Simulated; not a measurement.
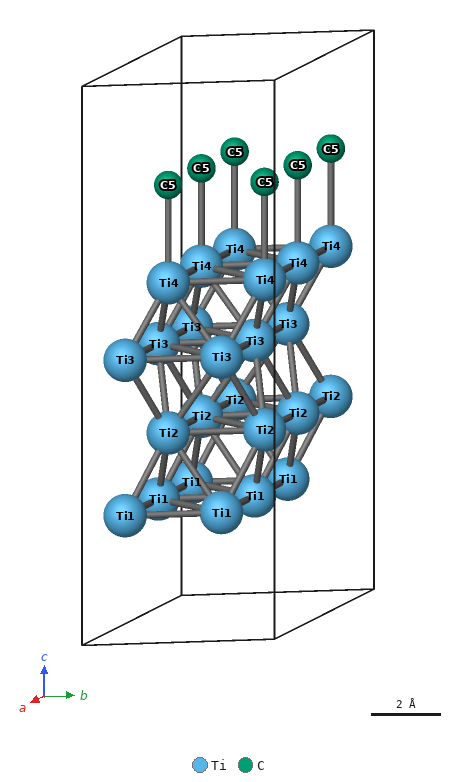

The structure as given in the input (ball-and-stick view of the 3 × 2 repeat of the cell, with the vacuum cut short, seen slightly off an axis; atoms are numbered from 1 in the order of the input). An atom can appear more than once, as a periodic image.

# Single-point calculation of Ti4C (part 1 of 3)

System: Ti4C (slab, 5 atoms in the cell).
Method: DFT LDA, scalar-relativistic, plane waves, PAW, PAW set soft_1, spin-polarised.

The structure derives from an entry of the Crystallography Open Database. Figures and captions count atoms from 1; the log counts them from 0 in places.

**Input file**
```yaml
crystal:
  lattice:
    - [2.864115842, 0.0, 0.0]
    - [-1.432057921, 2.4803970786, 0.0]
    - [0.0, 0.0, 23.7412386371]
  atoms:
    - { symbol: Ti, position: [0.6666666667, 0.3333333333, 0.168483206] }
    - { symbol: Ti, position: [0.3333333333, 0.6666666667, 0.2640000202] }
    - { symbol: Ti, position: [0.6666666667, 0.3333333333, 0.3633628936] }
    - { symbol: Ti, position: [0.3333333333, 0.6666666667, 0.4524295805] }
    - { symbol: C, position: [0.3333333333, 0.6666666667, 0.5750011129], spin: 2.0 }
basis:
  ecutwfc: 420
kpoints:
  mp_grid: { grid: [9, 9, 1] }
hamiltonian:
  xc: lda
  pseudopotentials: { kind: paw, paw: { folder: soft_1 } }
scf:
  occupations: { method: gaussian, width: 0.1 }
output:
  forces: true
  eigenvalues: true
  populations: true
magnetization:
  spin_polarized: true
efield:
  axis: 3
  dipole_correction: true
  ramp_width: 0.04
```

Command:
```bash
dft run input.yaml --threads 1 --pin off --max-ram 3072MiB --backend cpu --events-out ev --progress --plain --runs-dir out
```

**Log**
```
Warning: [file] the record states the generating functional pbe (its physics header spells it `PBE`), which answers neither for hamiltonian.xc's functional nor for the lda family's — results may be inconsistent (PPs are generated against a specific XC)
Warning: [file] the record states the generating functional pbe (its physics header spells it `PBE`), which answers neither for hamiltonian.xc's functional nor for the lda family's — results may be inconsistent (PPs are generated against a specific XC)
Engine: dft, aarch64-unknown-linux-gnu
Pseudopotentials: kind: paw
Pseudopotential: Ti, paw, valence charge 12, recommended cutoff 420 eV (normal), [file]
Pseudopotential: C, paw, valence charge 4, recommended cutoff 420 eV (normal), [file]
Functional definition: SPW92
  exchange = slater_x
  correlation = pw_c
Crystal: 5 atoms, lattice volume = 168.661 Å³
Basis set: ecut = 420 eV, 3307 PW (Γ)
Bands: 33, of which v1, the nominal top of the filled ones, is band 26 counted from 1 (25 counted from 0)
Symmetry: 6 space group operations
k-points: 12 of 81 (time reversal used)
Non-local potential: Ti, projectors of the file, l = 0: 3, l = 1: 2, l = 2: 3, l = 3: 1
Non-local potential: C, projectors of the file, l = 0: 2, l = 1: 2, l = 2: 1
PAW form: soft (Blöchl's): semilocal exchange-correlation on the pseudo side does not see the compensation charge
PAW frozen core: Ti, regenerated for the run's functional, and the local potential with it (the file was generated under x = pbe(κ = 0.804, μ = 0.2195149727645171), c = pbe(β = 0.06672455060314922))
PAW frozen core: C, regenerated for the run's functional, and the local potential with it (the file was generated under x = pbe(κ = 0.804, μ = 0.2195149727645171), c = pbe(β = 0.06672455060314922))
PAW one-centre angular grid: Ti, 590 points (default); XC on 64 Gauss nodes
PAW one-centre angular grid: C, 110 points (default); XC on 64 Gauss nodes
Initial density: superposition of atomic densities (neutral atoms: chi_scale 0, normalization atom)
Starting moments: Σ|m| = 2 μB on 1 of 5 sites
Initial wavefunctions: pseudopotential atomic-orbital guess
Functional: x = slater, c = lda
```

The LDA single point behind this (5 atoms in its input) took 45 s on one thread of Arm Neoverse V2, with a peak memory of 0.39 GiB. The host was shared, so the time is rough. The program was a development build.
